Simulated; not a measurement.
# Sn: electron bands, by shell

Sn, cubic, space group Fd3̄m (No. 227); a = 6.467 Å. Calculated with the LDA functional and spin–orbit coupling (a plane-wave cutoff of 420 eV and 12 × 12 × 12 k-points). The size of the dots shows how much of each state lies on each shell, as shares of the weight projected on atoms.

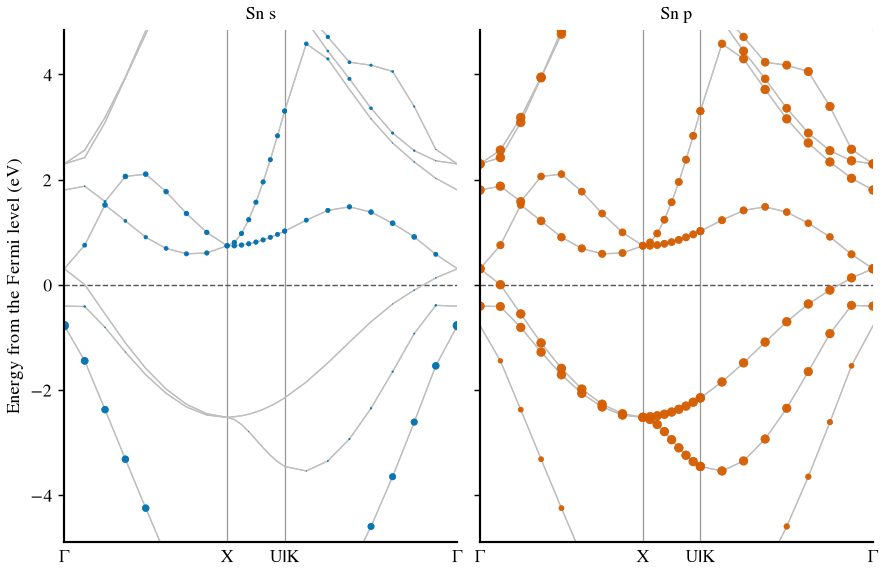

Within 0.3 eV of the Fermi level the states on these lines have 99 % of their weight on Sn p and 1 % on Sn s.

The run (SCF and bands, LDA, spin-orbit, Sn, 2 atoms, k-mesh 12×12×12, cutoff 420 eV) took 7.6 s on 4 threads of AMD EPYC 9B14 (Zen 4), shared host.
